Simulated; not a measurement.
# LiS+ (triplet): SPW92, PBE, r2SCAN over a scan of the distance S1–Li2, cc-pVDZ

How well do these functionals follow the top wave-function level for LiS+ (triplet) over a scan of the distance S1–Li2?

Computed with an electronic-structure code, Gaussian basis. Level: cc-pVDZ, all electrons in the functionals.

To be run: SPW92, PBE, r2SCAN, at 1.947 Å; 2.221 Å; 2.449 Å; 2.724 Å; 3.056 Å; 3.340 Å; 3.871 Å; 4.431 Å; 5.376 Å; 6.575 Å; 8.239 Å.

63 further runs of the same task are left out: 43 for a known fault of the program, 18 that didn't finish, 2 set aside as unsound or not needed. Runs told in other sessions of the task aren't counted.

## 1. The geometry

The geometry derives from a PBE0/def2-TZVP stationary point (not a proven minimum). One bond is set to the value named and the two fragments are kept rigid.

2 atoms, charge 1, spin multiplicity 3.

Atoms are counted from 1 here; the program's logs count them from 0.

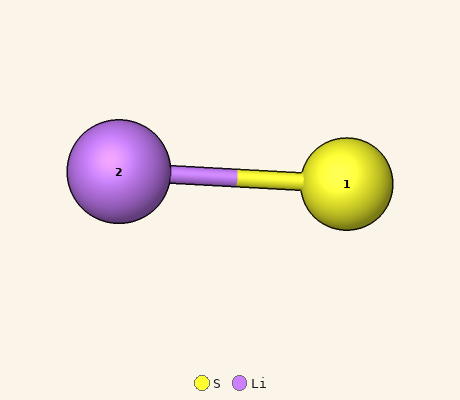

The structure; sulfur yellow, lithium purple; atoms are numbered from 1 in the order of the file.

No dispersion term is added.

The geometry shown and the zero of energy belong to the point 2.449 Å. The yardstick, FCI, and other wave-function levels (R restricted, U unrestricted, valence and pair active spaces) come from earlier runs.

## 2. SPW92, 1.947 Å

Input file in.yaml:

```yaml
crystal:
  periodic: [false, false, false]
  atoms:
    - {symbol: S, position_ang: [0.000000, 0.000000, 0.000000]}
    - {symbol: Li, position_ang: [0.000000, 0.000000, 1.947000]}
basis:
  gaussian: {orbitals: cc-pVDZ}
total_charge: 1
magnetization: {spin_polarized: true, initial_magnetization: 2}
hamiltonian: {xc: {name: SPW92}}
```

Launch:

```sh
> dft run in.yaml --threads 1 --pin off --events-out ev --progress --plain --max-ram 2393MiB
```

Standard output (excerpt; [...] marks lines left out):

```text
Functional definition: SPW92
  name "SPW92"
  cite "Dirac, Proc. Camb. Phil. Soc. 26, 376 (1930) doi:10.1017/S0305004100016108"
  cite "Slater, Phys. Rev. 81, 385 (1951) doi:10.1103/PhysRev.81.385"
  cite "Perdew & Wang, Phys. Rev. B 45, 13244 (1992) doi:10.1103/PhysRevB.45.13244"
[...]
376 factors; their error is unknown
[...]
mean field -10989.39728602 eV, -403.8529013803 hartree, gradient 1.4e-5 eV, S^2 2.001443; 4 other end points of the search recorded, 0 dependent functions left out
reference -10989.39736746 eV, -403.8529043730 hartree; 10, 8 occupied and 22, 24 virtual orbitals, 376 factors
Total energy: -10989.39736746 eV, -403.8529043730 hartree
```

Run time: 0.72 s. Hardware: 1 thread of Arm Neoverse V1, shared host.

From the report: ⟨S²⟩ of the determinant 2.001 (pure triplet: 2.00).

## 3. SPW92, 2.221 Å

in.yaml, as its differences from that of step 2:

```diff
@@ -4,3 +4,3 @@
     - {symbol: S, position_ang: [0.000000, 0.000000, 0.000000]}
-    - {symbol: Li, position_ang: [0.000000, 0.000000, 1.947000]}
+    - {symbol: Li, position_ang: [0.000000, 0.000000, 2.221000]}
 basis:
```

Same command.

Standard output (excerpt; [...] marks lines left out):

```text
Functional definition: SPW92
  name "SPW92"
  cite "Dirac, Proc. Camb. Phil. Soc. 26, 376 (1930) doi:10.1017/S0305004100016108"
  cite "Slater, Phys. Rev. 81, 385 (1951) doi:10.1103/PhysRev.81.385"
  cite "Perdew & Wang, Phys. Rev. B 45, 13244 (1992) doi:10.1103/PhysRevB.45.13244"
[...]
376 factors; their error is unknown
[...]
mean field -10990.08396310 eV, -403.8781362974 hartree, gradient 1.8e-5 eV, S^2 2.001768; 4 other end points of the search recorded, 0 dependent functions left out
reference -10990.08404712 eV, -403.8781393851 hartree; 10, 8 occupied and 22, 24 virtual orbitals, 376 factors
Total energy: -10990.08404712 eV, -403.8781393851 hartree
```

Run time: 0.69 s. Hardware: 1 thread of Arm Neoverse V1, shared host.

From the report: ⟨S²⟩ of the determinant 2.002 (pure triplet: 2.00).

## 4. SPW92, 2.449 Å

in.yaml, as its differences from that of step 3:

```diff
@@ -4,3 +4,3 @@
     - {symbol: S, position_ang: [0.000000, 0.000000, 0.000000]}
-    - {symbol: Li, position_ang: [0.000000, 0.000000, 2.221000]}
+    - {symbol: Li, position_ang: [0.000000, 0.000000, 2.448900]}
 basis:
```

Launched as before.

Standard output (excerpt; [...] marks lines left out):

```text
Functional definition: SPW92
  name "SPW92"
  cite "Dirac, Proc. Camb. Phil. Soc. 26, 376 (1930) doi:10.1017/S0305004100016108"
  cite "Slater, Phys. Rev. 81, 385 (1951) doi:10.1103/PhysRev.81.385"
  cite "Perdew & Wang, Phys. Rev. B 45, 13244 (1992) doi:10.1103/PhysRevB.45.13244"
[...]
376 factors; their error is unknown
[...]
mean field -10990.23850769 eV, -403.8838157066 hartree, gradient 2.0e-5 eV, S^2 2.002148; 4 other end points of the search recorded, 0 dependent functions left out
reference -10990.23858925 eV, -403.8838187037 hartree; 10, 8 occupied and 22, 24 virtual orbitals, 376 factors
Total energy: -10990.23858925 eV, -403.8838187037 hartree
```

It took 0.69 s on 1 thread of Arm Neoverse V1, shared host.

From the report: ⟨S²⟩ of the determinant 2.002 (pure triplet: 2.00).

## 5. SPW92, 2.724 Å

in.yaml, as its differences from that of step 4:

```diff
@@ -4,3 +4,3 @@
     - {symbol: S, position_ang: [0.000000, 0.000000, 0.000000]}
-    - {symbol: Li, position_ang: [0.000000, 0.000000, 2.448900]}
+    - {symbol: Li, position_ang: [0.000000, 0.000000, 2.724000]}
 basis:
```

The command is unchanged.

Standard output (excerpt; [...] marks lines left out):

```text
Functional definition: SPW92
  name "SPW92"
  cite "Dirac, Proc. Camb. Phil. Soc. 26, 376 (1930) doi:10.1017/S0305004100016108"
  cite "Slater, Phys. Rev. 81, 385 (1951) doi:10.1103/PhysRev.81.385"
  cite "Perdew & Wang, Phys. Rev. B 45, 13244 (1992) doi:10.1103/PhysRevB.45.13244"
[...]
376 factors; their error is unknown
[...]
mean field -10990.21187854 eV, -403.8828371032 hartree, gradient 2.3e-5 eV, S^2 2.002721; 4 other end points of the search recorded, 0 dependent functions left out
reference -10990.21194759 eV, -403.8828396407 hartree; 10, 8 occupied and 22, 24 virtual orbitals, 376 factors
Total energy: -10990.21194759 eV, -403.8828396407 hartree
```

Wall time 0.69 s (1 thread of Arm Neoverse V1, shared host).

From the report: ⟨S²⟩ of the determinant 2.003 (pure triplet: 2.00).

From 2.449 Å: +0.027 eV.

## 6. SPW92, 3.056 Å

in.yaml, as its differences from that of step 5:

```diff
@@ -4,3 +4,3 @@
     - {symbol: S, position_ang: [0.000000, 0.000000, 0.000000]}
-    - {symbol: Li, position_ang: [0.000000, 0.000000, 2.724000]}
+    - {symbol: Li, position_ang: [0.000000, 0.000000, 3.056000]}
 basis:
```

Launched as before.

Standard output (excerpt; [...] marks lines left out):

```text
Functional definition: SPW92
  name "SPW92"
  cite "Dirac, Proc. Camb. Phil. Soc. 26, 376 (1930) doi:10.1017/S0305004100016108"
  cite "Slater, Phys. Rev. 81, 385 (1951) doi:10.1103/PhysRev.81.385"
  cite "Perdew & Wang, Phys. Rev. B 45, 13244 (1992) doi:10.1103/PhysRevB.45.13244"
[...]
376 factors; their error is unknown
[...]
mean field -10990.07174375 eV, -403.8776872446 hartree, gradient 1.5e-5 eV, S^2 2.003472; 4 other end points of the search recorded, 0 dependent functions left out
reference -10990.07180213 eV, -403.8776893899 hartree; 10, 8 occupied and 22, 24 virtual orbitals, 376 factors
Total energy: -10990.07180213 eV, -403.8776893899 hartree
```

Wall time 0.7 s (1 thread of Arm Neoverse V1, shared host).

From the report: ⟨S²⟩ of the determinant 2.003 (pure triplet: 2.00).

From 2.449 Å: +0.167 eV.

## 7. SPW92, 3.340 Å

in.yaml, as its differences from that of step 6:

```diff
@@ -4,3 +4,3 @@
     - {symbol: S, position_ang: [0.000000, 0.000000, 0.000000]}
-    - {symbol: Li, position_ang: [0.000000, 0.000000, 3.056000]}
+    - {symbol: Li, position_ang: [0.000000, 0.000000, 3.340000]}
 basis:
```

Launched as before.

Standard output (excerpt; [...] marks lines left out):

```text
Functional definition: SPW92
  name "SPW92"
  cite "Dirac, Proc. Camb. Phil. Soc. 26, 376 (1930) doi:10.1017/S0305004100016108"
  cite "Slater, Phys. Rev. 81, 385 (1951) doi:10.1103/PhysRev.81.385"
  cite "Perdew & Wang, Phys. Rev. B 45, 13244 (1992) doi:10.1103/PhysRevB.45.13244"
[...]
376 factors; their error is unknown
[...]
mean field -10989.93816852 eV, -403.8727784456 hartree, gradient 1.4e-5 eV, S^2 2.004009; 4 other end points of the search recorded, 0 dependent functions left out
reference -10989.93822336 eV, -403.8727804610 hartree; 10, 8 occupied and 22, 24 virtual orbitals, 376 factors
Total energy: -10989.93822336 eV, -403.8727804610 hartree
```

It took 0.66 s on 1 thread of Arm Neoverse V1, shared host.

From the report: ⟨S²⟩ of the determinant 2.004 (pure triplet: 2.00).

From 2.449 Å: +0.300 eV.

## 8. SPW92, 3.871 Å

in.yaml, as its differences from that of step 7:

```diff
@@ -4,3 +4,3 @@
     - {symbol: S, position_ang: [0.000000, 0.000000, 0.000000]}
-    - {symbol: Li, position_ang: [0.000000, 0.000000, 3.340000]}
+    - {symbol: Li, position_ang: [0.000000, 0.000000, 3.871000]}
 basis:
```

The command is unchanged.

Standard output (excerpt; [...] marks lines left out):

```text
Functional definition: SPW92
  name "SPW92"
  cite "Dirac, Proc. Camb. Phil. Soc. 26, 376 (1930) doi:10.1017/S0305004100016108"
  cite "Slater, Phys. Rev. 81, 385 (1951) doi:10.1103/PhysRev.81.385"
  cite "Perdew & Wang, Phys. Rev. B 45, 13244 (1992) doi:10.1103/PhysRevB.45.13244"
[...]
376 factors; their error is unknown
[...]
mean field -10989.72873059 eV, -403.8650817437 hartree, gradient 6.9e-6 eV, S^2 2.004332; 4 other end points of the search recorded, 0 dependent functions left out
reference -10989.72878630 eV, -403.8650837908 hartree; 10, 8 occupied and 22, 24 virtual orbitals, 376 factors
Total energy: -10989.72878630 eV, -403.8650837908 hartree
```

Run time: 0.72 s. Hardware: 1 thread of Arm Neoverse V1, shared host.

From the report: ⟨S²⟩ of the determinant 2.004 (pure triplet: 2.00).

From 2.449 Å: +0.510 eV.

## 9. SPW92, 4.431 Å

in.yaml, as its differences from that of step 8:

```diff
@@ -4,3 +4,3 @@
     - {symbol: S, position_ang: [0.000000, 0.000000, 0.000000]}
-    - {symbol: Li, position_ang: [0.000000, 0.000000, 3.871000]}
+    - {symbol: Li, position_ang: [0.000000, 0.000000, 4.431000]}
 basis:
```

The command is unchanged.

Standard output (excerpt; [...] marks lines left out):

```text
Functional definition: SPW92
  name "SPW92"
  cite "Dirac, Proc. Camb. Phil. Soc. 26, 376 (1930) doi:10.1017/S0305004100016108"
  cite "Slater, Phys. Rev. 81, 385 (1951) doi:10.1103/PhysRev.81.385"
  cite "Perdew & Wang, Phys. Rev. B 45, 13244 (1992) doi:10.1103/PhysRevB.45.13244"
[...]
376 factors; their error is unknown
[...]
mean field -10989.57934698 eV, -403.8595919970 hartree, gradient 4.8e-6 eV, S^2 2.003676; 4 other end points of the search recorded, 0 dependent functions left out
reference -10989.57940992 eV, -403.8595943103 hartree; 10, 8 occupied and 22, 24 virtual orbitals, 376 factors
Total energy: -10989.57940992 eV, -403.8595943103 hartree
```

It took 0.75 s on 1 thread of Arm Neoverse V1, shared host.

From the report: ⟨S²⟩ of the determinant 2.004 (pure triplet: 2.00).

From 2.449 Å: +0.659 eV.

## 10. SPW92, 5.376 Å

in.yaml, as its differences from that of step 9:

```diff
@@ -4,3 +4,3 @@
     - {symbol: S, position_ang: [0.000000, 0.000000, 0.000000]}
-    - {symbol: Li, position_ang: [0.000000, 0.000000, 4.431000]}
+    - {symbol: Li, position_ang: [0.000000, 0.000000, 5.376000]}
 basis:
```

Launched as before.

Standard output (excerpt; [...] marks lines left out):

```text
Functional definition: SPW92
  name "SPW92"
  cite "Dirac, Proc. Camb. Phil. Soc. 26, 376 (1930) doi:10.1017/S0305004100016108"
  cite "Slater, Phys. Rev. 81, 385 (1951) doi:10.1103/PhysRev.81.385"
  cite "Perdew & Wang, Phys. Rev. B 45, 13244 (1992) doi:10.1103/PhysRevB.45.13244"
[...]
376 factors; their error is unknown
[...]
mean field -10989.45135432 eV, -403.8548883537 hartree, gradient 3.6e-6 eV, S^2 2.002129; 4 other end points of the search recorded, 0 dependent functions left out
reference -10989.45143124 eV, -403.8548911805 hartree; 10, 8 occupied and 22, 24 virtual orbitals, 376 factors
Total energy: -10989.45143124 eV, -403.8548911805 hartree
```

Run time: 0.87 s. Hardware: 1 thread of Arm Neoverse V1, shared host.

From the report: ⟨S²⟩ of the determinant 2.002 (pure triplet: 2.00).

From 2.449 Å: +0.787 eV.

## 11. SPW92, 6.575 Å

in.yaml, as its differences from that of step 10:

```diff
@@ -4,3 +4,3 @@
     - {symbol: S, position_ang: [0.000000, 0.000000, 0.000000]}
-    - {symbol: Li, position_ang: [0.000000, 0.000000, 5.376000]}
+    - {symbol: Li, position_ang: [0.000000, 0.000000, 6.575000]}
 basis:
```

The command is unchanged.

Standard output (excerpt; [...] marks lines left out):

```text
Functional definition: SPW92
  name "SPW92"
  cite "Dirac, Proc. Camb. Phil. Soc. 26, 376 (1930) doi:10.1017/S0305004100016108"
  cite "Slater, Phys. Rev. 81, 385 (1951) doi:10.1103/PhysRev.81.385"
  cite "Perdew & Wang, Phys. Rev. B 45, 13244 (1992) doi:10.1103/PhysRevB.45.13244"
[...]
376 factors; their error is unknown
[...]
mean field -10989.39164553 eV, -403.8526940960 hartree, gradient 5.0e-7 eV, S^2 2.001389; 5 other end points of the search recorded, 0 dependent functions left out
reference -10989.39172880 eV, -403.8526971561 hartree; 10, 8 occupied and 22, 24 virtual orbitals, 376 factors
Total energy: -10989.39172880 eV, -403.8526971561 hartree
```

Wall time 0.99 s (1 thread of Arm Neoverse V1, shared host).

From the report: ⟨S²⟩ of the determinant 2.001 (pure triplet: 2.00).

From 2.449 Å: +0.847 eV.

## 12. SPW92, 8.239 Å

in.yaml, as its differences from that of step 11:

```diff
@@ -4,3 +4,3 @@
     - {symbol: S, position_ang: [0.000000, 0.000000, 0.000000]}
-    - {symbol: Li, position_ang: [0.000000, 0.000000, 6.575000]}
+    - {symbol: Li, position_ang: [0.000000, 0.000000, 8.239000]}
 basis:
```

Same command.

Standard output (excerpt; [...] marks lines left out):

```text
Functional definition: SPW92
  name "SPW92"
  cite "Dirac, Proc. Camb. Phil. Soc. 26, 376 (1930) doi:10.1017/S0305004100016108"
  cite "Slater, Phys. Rev. 81, 385 (1951) doi:10.1103/PhysRev.81.385"
  cite "Perdew & Wang, Phys. Rev. B 45, 13244 (1992) doi:10.1103/PhysRevB.45.13244"
[...]
376 factors; their error is unknown
[...]
mean field -10989.36201334 eV, -403.8516051332 hartree, gradient 4.1e-6 eV, S^2 2.001189; 4 other end points of the search recorded, 0 dependent functions left out
reference -10989.36207992 eV, -403.8516075800 hartree; 10, 8 occupied and 22, 24 virtual orbitals, 376 factors
Total energy: -10989.36207992 eV, -403.8516075800 hartree
```

Wall time 1.1 s (1 thread of Arm Neoverse V1, shared host).

From the report: ⟨S²⟩ of the determinant 2.001 (pure triplet: 2.00).

From 2.449 Å: +0.877 eV.

## 13. PBE, 1.947 Å

Input file in.yaml:

```yaml
crystal:
  periodic: [false, false, false]
  atoms:
    - {symbol: S, position_ang: [0.000000, 0.000000, 0.000000]}
    - {symbol: Li, position_ang: [0.000000, 0.000000, 1.947000]}
basis:
  gaussian: {orbitals: cc-pVDZ}
total_charge: 1
magnetization: {spin_polarized: true, initial_magnetization: 2}
hamiltonian: {xc: {name: PBE}}
output: {orbitals: {seedname: orbitals}}
```

Same command.

Standard output (excerpt; [...] marks lines left out):

```text
Functional definition: PBE
  name "PBE"
  cite "Perdew, Burke & Ernzerhof, Phys. Rev. Lett. 77, 3865 (1996) doi:10.1103/PhysRevLett.77.3865"
  parent pbe
[...]
376 factors; their error is unknown
[...]
mean field -11025.63012988 eV, -405.1844338324 hartree, gradient 1.2e-5 eV, S^2 2.002634; 4 other end points of the search recorded, 0 dependent functions left out
reference -11025.63021859 eV, -405.1844370925 hartree; 10, 8 occupied and 22, 24 virtual orbitals, 376 factors
Total energy: -11025.63021859 eV, -405.1844370925 hartree
```

It took 1.5 s on 1 thread of Arm Neoverse V1, shared host.

From the report: ⟨S²⟩ of the determinant 2.003 (pure triplet: 2.00).

[end of part 1 of 3]
